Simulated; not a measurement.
**Cost against accuracy in the optics of HfS2**

Aim: to see which settings the spectrum of HfS2 depends on, and what each costs.

Main program and level: unnamed code; DFT, PBE, plane-wave PAW, default files, scalar-relativistic, independent-particle optical response without local fields.

In doubt: masses and optical values from hybrid runs of this build are listed as unsure, which bears on optical spectra.

**1. Starting point**

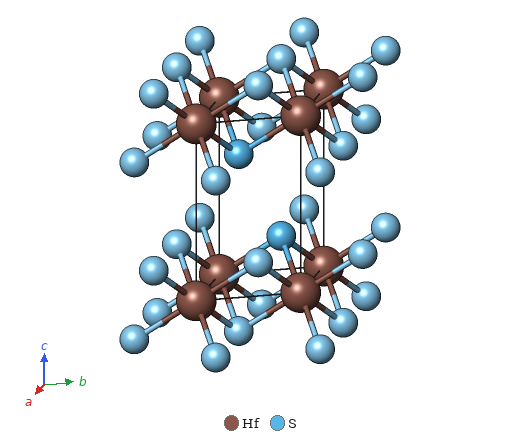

The cell as given, slightly off an axis (hafnium brown, sulfur blue). Some periodic images of atoms are drawn too.

**2. Spectrum**

With the density converged, the vertical transitions are summed over the zone.

Input file input.yaml:

```yaml
crystal:
  lattice:
    - [3.63966418, 0.0, 0.0]
    - [-1.81983209, 3.1520416411, 0.0]
    - [0.0, 0.0, 6.05556247]
  atoms:
    - { symbol: Hf, position: [0.0, 0.0, 0.0] }
    - { symbol: S, position: [0.3333333333, 0.6666666667, 0.23604795] }
    - { symbol: S, position: [0.6666666667, 0.3333333333, 0.76395205] }
kpoints:
  mp_grid: { grid: [7, 7, 4] }
scf:
  occupations: { method: fixed }
hamiltonian:
  xc: pbe
  pseudopotentials: { kind: paw }
output:
  optics:
    e_range: [0, 20]
    de: 0.05
    sigma: 0.1
    nscf_kmesh: { grid: [9, 9, 4] }
    bands: { spectra_wanted_up_to: 20 }
```

On the command line:

```
dft run input.yaml --threads 4 --pin off --max-ram 8192MiB --backend cpu --events-out ev --progress --plain --runs-dir out
```

Numbers of over 12 decimals in the logs are rounded to 6 here.

Output:

```text
[...]
Crystal: 3 atoms, lattice volume = 69.472 Å³
Basis set: ecut = 420 eV, 1317 PW (Γ)
Bands: 23, of which v1, the nominal top of the filled ones, is band 19 counted from 1 (18 counted from 0)
[...]
Space group: P-3m1 (ITA 164), of the structure as read, at distance tolerance 4.1e-5 Å
k-points: 28 of 196
[...]
preconditioner: auto → Resta (q_TF=auto, 2.467 Å⁻¹)  ε∞=5.3  [insulator: Δε(μ)=1.227 eV  Ē_g=11.728 eV  n_scr=22 (ndim 8)  ℏωp=24.4 eV  f_vac=0.109  ε∞_Penn≈5.3]
[...]
SCF 1 converged in 10 iterations: F = -17530.184655 eV  dr2 = 1.78e-12
[...]
SCF converged after 10 iterations
Free energy (F): -17530.184655 eV
[...]
Fermi energy:    8.409128 eV
[...]
(head of the table of spectra)
# eps_inf(xx yy zz) = 10.403366 10.403366 7.107662
# eps_inf_bands = all
# eps_inf_summed_bands(xx yy zz) = 10.372716 10.372716 7.077547
# eps_inf_completed(xx yy zz) = 10.403366 10.403366 7.107662
# k_sum = mesh_cells
# eps2_relative_error = 0.0009
# eps_inf_relative_error = 0.0037
# f_sum_n_eff(xx yy zz) = 21.969658 21.969658 22.003481 of n_electrons = 38.000000
# f_sum_n_eff_momentum_only(xx yy zz) = 23.786719 23.786719 23.828629
# n_bands = 54
# n_bands_set_by = photon_energy
# valid_up_to_ev = 28.943694
# loss_band_truncation_warned_of = loss_summed_bands_xx loss_summed_bands_yy loss_summed_bands_zz
# evaluated_top_ev = 93.650000
# all_electron_strengths = true
# band_completion = completed
# lanczos_steps = 8
# wanted_up_to_ev = 20.000000
# change_inside_cells = 0.0008 (estimated)
```

Elapsed: 47 s, on 4 threads of Intel Xeon Platinum 8488C (Sapphire Rapids), shared host; peak memory 1 GiB; 3 min of CPU time.

Read-outs, printed or worked out from the files:

```
electronic dielectric constant ε∞, mean over x, y and z (by symmetry where fewer were run)                                                          : 9.305
absorption onset, first axis (α over 10⁴ cm⁻¹, or the direct gap if that lies higher)                                                               : 1.983 eV
main peak of Im epsilon, first axis                                                                                                                 : 2.619 eV
photocurrent from vertical transitions in a film 500 nm thick on a perfect mirror (two passes), AM1.5G, no front reflection, all carriers collected : 14.95 mA/cm²
least direct gap on the mesh                                                                                                                        : 1.983 eV
bands summed                                                                                                                                        : 54
spectra valid up to                                                                                                                                 : 28.94 eV
program's estimate of the k-sum error in Im epsilon                                                                                                 : 0.09 %
electrons in the f-sum                                                                                                                              : 21.97
```

The Im ε has structure finer than the step of the table below, so its rows give means over 1 eV, whole bins alone (the curve runs from 0 to 20 eV). Peaks (eV: height): E ∥ x or y 2.6: 29, 6.2: 10.7; E ∥ z 2.2: 5.67, 6.0: 8.53, 8.7: 8.87, 13.6: 3.37.

Im ε against photon energy; means over each step:

| photon energy (eV) | E ∥ x or y | E ∥ z |
| --- | --- | --- |
| 1 | 0 | 0 |
| 2 | 5.74 | 2.73 |
| 3 | 14.4 | 3.90 |
| 4 | 3.36 | 3.44 |
| 5 | 6.05 | 4.05 |
| 6 | 9.68 | 7.56 |
| 7 | 7.52 | 6.80 |
| 8 | 4.62 | 7.05 |
| 9 | 3.90 | 7.05 |
| 10 | 3.59 | 3.14 |
| 11 | 1.96 | 2.10 |
| 12 | 1.98 | 1.89 |
| 13 | 1.99 | 2.35 |
| 14 | 1.77 | 2.29 |
| 15 | 1.32 | 1.17 |
| 16 | 0.963 | 0.921 |
| 17 | 0.503 | 0.618 |
| 18 | 0.332 | 0.420 |
| 19 | 0.236 | 0.268 |

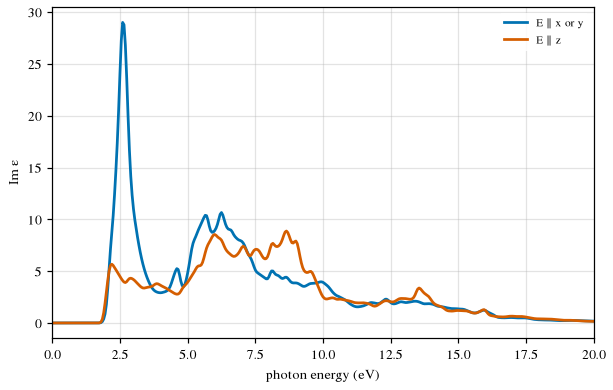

Im ε, plotted against photon energy.

**3. Base functional on a coarse mesh, 7×7×4**

To tell the functional's effect from that of the sum over k, the base functional is repeated as a sum at the points of a coarse mesh.

input.yaml, the sections that differ from step 2:

```yaml
kpoints:
  mp_grid: { grid: [5, 5, 3] }
scf:
  occupations: { method: fixed }
  n_extra_bands: 14
output:
  optics:
    e_range: [0, 12]
    de: 0.05
    sigma: 0.2
    nscf_kmesh: { grid: [7, 7, 4] }
    kdotp_interpolation: "off"
    bands: scf
# crystal, hamiltonian: as in step 2
```

Output:

```text
[...]
Crystal: 3 atoms, lattice volume = 69.472 Å³
Basis set: ecut = 420 eV, 1317 PW (Γ)
Bands: 33, of which v1, the nominal top of the filled ones, is band 19 counted from 1 (18 counted from 0)
[...]
k-points: 12 of 75
[...]
SCF 1 converged in 10 iterations: F = -17530.160633 eV  dr2 = 8.32e-13
[...]
SCF converged after 10 iterations
Free energy (F): -17530.160633 eV
[...]
Fermi energy:    8.394049 eV
[...]
(head of the table of spectra)
# eps_inf(xx yy zz) = 11.385188 11.385188 7.049160
# eps_inf_bands = summed_by_request
# eps_inf_summed_bands(xx yy zz) = 11.385188 11.385188 7.049160
# k_sum = mesh_points (output.optics.kdotp_interpolation: off)
# eps_inf_relative_error = 0.1033
# f_sum_n_eff(xx yy zz) = 19.934795 19.934795 19.733830 of n_electrons = 38.000000
# f_sum_n_eff_momentum_only(xx yy zz) = 21.211396 21.211396 21.083052
# n_bands = 33
# valid_up_to_ev = 12.857661
# loss_band_truncation_warned_of = loss_summed_bands_xx loss_summed_bands_yy
# evaluated_top_ev = 77.700000
# all_electron_strengths = true
```

Elapsed: 2.3 s, on 4 threads; peak memory 0.37 GiB.

Read-outs, printed or worked out from the files:

- electronic dielectric constant ε∞, mean over x, y and z (by symmetry where fewer were run): 9.940
- least direct gap on the mesh: 1.908 eV
- bands summed: 33
- spectra valid up to: 12.86 eV
- electrons in the f-sum: 19.93

The sum runs over mesh points 0.28 Å⁻¹ apart with no interpolation, so peaks are partly noise of the mesh and static values carry its error.

The runs together, line E ∥ x or y. The Im ε, E ∥ x or y by photon energy; read off at these points:

| photon energy (eV) | base run | base functional on a coarse mesh, 7×7×4 |
| --- | --- | --- |
| 1.0 | 0 | 0 |
| 2.0 | 1.80 | 8.34 |
| 2.5 | 24.0 | 37.6 |
| 2.6 | 29 | 34.2 |
| 3.0 | 11.0 | 5.21 |
| 4.0 | 2.92 | 4.67 |
| 5.0 | 4.81 | 6.58 |
| 6.0 | 8.91 | 11.2 |
| 6.2 | 10.5 | 9.83 |
| 7.0 | 7.88 | 9.76 |
| 8.0 | 4.45 | 4.43 |
| 9.0 | 3.86 | 3.79 |
| 10.0 | 3.92 | 4.66 |
| 11.0 | 1.84 | 1.89 |
| 12.0 | 1.87 | 1.84 |
| 13.0 | 1.99 | - |
| 14.0 | 1.84 | - |
| 15.0 | 1.36 | - |
| 16.0 | 1.20 | - |
| 17.0 | 0.521 | - |
| 18.0 | 0.304 | - |
| 19.0 | 0.236 | - |
| 20.0 | 0.175 | - |

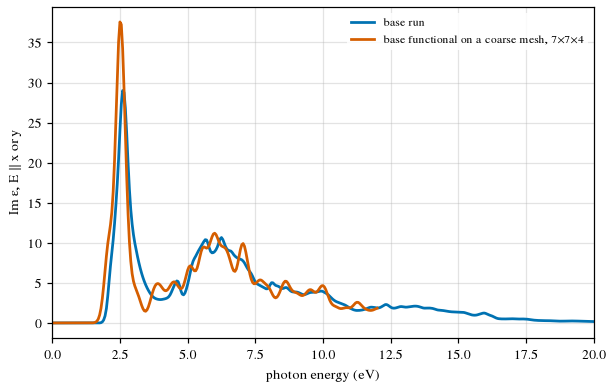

Im ε, E ∥ x or y against photon energy.

ε∞ goes from 9.30 to 9.94 and the least direct gap goes from 1.98 to 1.91 eV, in 4.8 % of the base run's time. The lines are 0.2 eV wide here and 0.1 eV there, which moves peaks by itself. This run lacks the estimate for the higher bands; the summed bands alone gave 9.27 in the other.

**4. Hybrid HSE06**

With a share of exact exchange the empty bands move up; the electron-hole attraction is still left out at this level.

This step: DFT, HSE06, plane-wave PAW, default files, scalar-relativistic, independent-particle optical response without local fields.

Edit input.yaml of step 3 so:

```diff
@@ -15,3 +15,3 @@
 hamiltonian:
-  xc: pbe
+  xc: hse06
   pseudopotentials: { kind: paw }
@@ -23,3 +23,2 @@
     nscf_kmesh: { grid: [7, 7, 4] }
-    kdotp_interpolation: "off"
     bands: scf
```

Output:

```text
[...]
Crystal: 3 atoms, lattice volume = 69.472 Å³
Basis set: ecut = 420 eV, 1317 PW (Γ)
Bands: 33, of which v1, the nominal top of the filled ones, is band 19 counted from 1 (18 counted from 0)
[...]
k-points: 12 of 75
[...]
SCF 4 converged in 5 iterations: F = -17531.861319 eV  dr2 = 1.57e-12
[...]
Free energy (F): -17531.861319 eV
[...]
Fermi energy:    7.835636 eV
[...]
(head of the table of spectra)
# eps_inf(xx yy zz) = 7.709572 7.709572 5.541059
# eps_inf_bands = summed_by_request
# eps_inf_summed_bands(xx yy zz) = 7.709572 7.709572 5.541059
# k_sum = mesh_points (a hybrid's exchange is known at the k-points alone)
# f_sum_n_eff(xx yy zz) = 22.201685 22.201685 22.055103 of n_electrons = 38.000000
# f_sum_n_eff_momentum_only(xx yy zz) = 18.592247 18.592247 18.625512
# n_bands = 33
# valid_up_to_ev = 10.919454
# loss_band_truncation_warned_of = loss_summed_bands_zz
# evaluated_top_ev = 82.500000
# all_electron_strengths = true
```

Elapsed: 9.8 min, on 4 threads; peak memory 1.3 GiB; 34 min of CPU time.

Numbers from this step:

| Property | Result |
| --- | --- |
| electronic dielectric constant ε∞, mean over x, y and z (by symmetry where fewer were run) | 6.987 |
| least direct gap on the mesh | 2.850 eV |
| spectra valid up to | 10.92 eV |
| electrons in the f-sum | 22.20 |

The sum runs over mesh points 0.28 Å⁻¹ apart with no interpolation, so peaks are partly noise of the mesh and static values carry its error.

The runs together, line E ∥ x or y. Table of Im ε, E ∥ x or y by photon energy; read off at these points:

| photon energy (eV) | yardstick | hybrid HSE06 |
| --- | --- | --- |
| 1.0 | 0 | 0 |
| 1.5 | 0.0126 | 0 |
| 2.0 | 8.34 | 0 |
| 2.5 | 37.6 | 0.0244 |
| 3.0 | 5.21 | 6.06 |
| 3.5 | 1.63 | 26.7 |
| 4.0 | 4.67 | 4.15 |
| 4.5 | 5.13 | 1.17 |
| 5.0 | 6.58 | 4.88 |
| 5.5 | 8.91 | 3.63 |
| 6.0 | 11.2 | 3.92 |
| 6.5 | 8.59 | 9.30 |
| 7.0 | 9.76 | 8.47 |
| 7.5 | 4.91 | 8.77 |
| 8.0 | 4.43 | 6.02 |
| 8.5 | 4.68 | 6.31 |
| 9.0 | 3.79 | 5.17 |
| 9.5 | 4.14 | 3.32 |
| 10.0 | 4.66 | 4.48 |
| 10.5 | 2.00 | 3.33 |
| 11.0 | 1.89 | - |
| 11.5 | 1.92 | - |
| 12.0 | 1.84 | - |

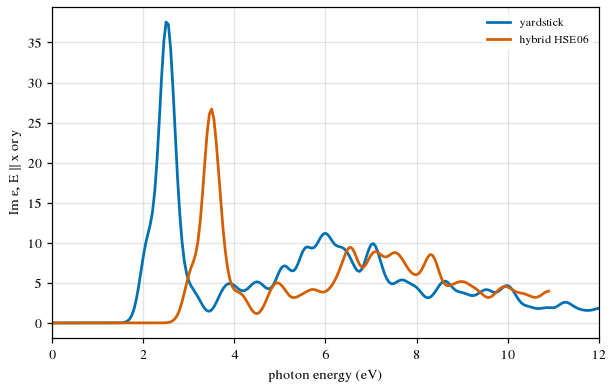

Im ε, E ∥ x or y against photon energy.

Against “base functional on a coarse mesh, 7×7×4”: ε∞ goes from 9.94 to 6.99 and the least direct gap goes from 1.91 to 2.85 eV, at 257 times that run's time.

**5. Functional LDA**

Another local or semilocal functional on the same cell shows how much of the result is the choice of functional.

This step: DFT, LDA, plane-wave PAW, default files, scalar-relativistic, independent-particle optical response without local fields.

Edit input.yaml of step 4 so:

```diff
@@ -10,8 +10,7 @@
 kpoints:
-  mp_grid: { grid: [5, 5, 3] }
+  mp_grid: { grid: [7, 7, 4] }
 scf:
   occupations: { method: fixed }
-  n_extra_bands: 14
 hamiltonian:
-  xc: hse06
+  xc: lda
   pseudopotentials: { kind: paw }
@@ -19,6 +18,6 @@
   optics:
-    e_range: [0, 12]
+    e_range: [0, 20]
     de: 0.05
-    sigma: 0.2
-    nscf_kmesh: { grid: [7, 7, 4] }
-    bands: scf
+    sigma: 0.1
+    nscf_kmesh: { grid: [9, 9, 4] }
+    bands: { spectra_wanted_up_to: 20 }
```

Output:

```text
[...]
Crystal: 3 atoms, lattice volume = 69.472 Å³
Basis set: ecut = 420 eV, 1317 PW (Γ)
Bands: 23, of which v1, the nominal top of the filled ones, is band 19 counted from 1 (18 counted from 0)
[...]
k-points: 28 of 196
[...]
SCF 1 converged in 11 iterations: F = -17220.610850 eV  dr2 = 4.16e-13
[...]
SCF converged after 11 iterations
Free energy (F): -17220.610850 eV
[...]
Fermi energy:    8.183166 eV
[...]
(head of the table of spectra)
# eps_inf(xx yy zz) = 11.413630 11.413630 7.585479
# eps_inf_bands = all
# eps_inf_summed_bands(xx yy zz) = 11.382633 11.382633 7.555047
# eps_inf_completed(xx yy zz) = 11.413630 11.413630 7.585479
# k_sum = mesh_cells
# eps2_relative_error = 0.0009
# eps_inf_relative_error = 0.0037
# f_sum_n_eff(xx yy zz) = 21.919990 21.919990 21.955389 of n_electrons = 38.000000
# f_sum_n_eff_momentum_only(xx yy zz) = 23.849372 23.849372 23.892029
# n_bands = 54
# n_bands_set_by = photon_energy
# valid_up_to_ev = 28.731602
# evaluated_top_ev = 93.350000
# all_electron_strengths = true
# band_completion = completed
# lanczos_steps = 8
# wanted_up_to_ev = 20.000000
# change_inside_cells = 0.0009 (estimated)
```

Run time: 50 s. Hardware: 4 threads; peak memory 1 GiB; 3.2 min of CPU time.

This step gave:

* electronic dielectric constant ε∞, mean over x, y and z (by symmetry where fewer were run): 10.14
* absorption onset, first axis (α over 10⁴ cm⁻¹, or the direct gap if that lies higher): 1.825 eV
* main peak of Im epsilon, first axis: 2.473 eV
* photocurrent from vertical transitions in a film 500 nm thick on a perfect mirror (two passes), AM1.5G, no front reflection, all carriers collected: 18.95 mA/cm²
* least direct gap on the mesh: 1.825 eV
* bands summed: 54
* spectra valid up to: 28.73 eV
* electrons in the f-sum: 21.92

The Im ε, E ∥ x or y has structure finer than the step of the table below, so its rows give means over 2 eV, whole bins alone (the curve runs from 0 to 20 eV). Peaks (eV: height): base run 2.6: 29, 6.2: 10.7; functional LDA 2.5: 30.9, 6.1: 10.9.

The runs together, line E ∥ x or y. Table of Im ε, E ∥ x or y by photon energy; means over each step:

| photon energy (eV) | base run | functional LDA |
| --- | --- | --- |
| 2 | 8.27 | 9.83 |
| 4 | 4.55 | 4.58 |
| 6 | 8.88 | 9.18 |
| 8 | 5.00 | 4.89 |
| 10 | 3.29 | 3.09 |
| 12 | 1.88 | 1.89 |
| 14 | 1.75 | 1.67 |
| 16 | 0.916 | 0.844 |
| 18 | 0.348 | 0.339 |

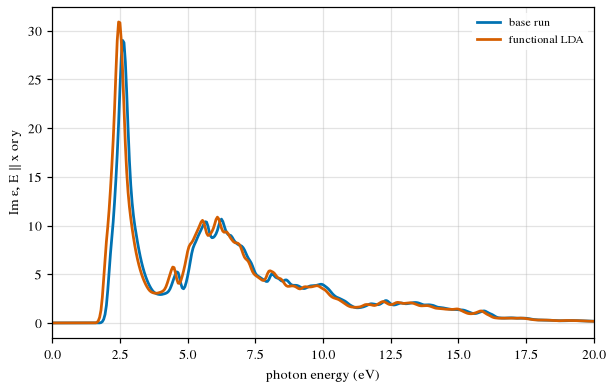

Im ε, E ∥ x or y against photon energy.

ε∞ goes from 9.30 to 10.1, the least direct gap goes from 1.98 to 1.83 eV, the onset goes from 1.98 to 1.83 eV and the main peak goes from 2.62 to 2.47 eV, at about the same cost.

(Continued in part 2 of 2.)

[Logs are printed without paths, hosts, clocks, repeated set-up lines and the standing remarks that a program may print on its own settings, such as how far it seeks lower states.]

[Hosts, paths, dates, database ids (printed as entryN), source tags and the programs' standing remarks are cut or masked in the printed files.]
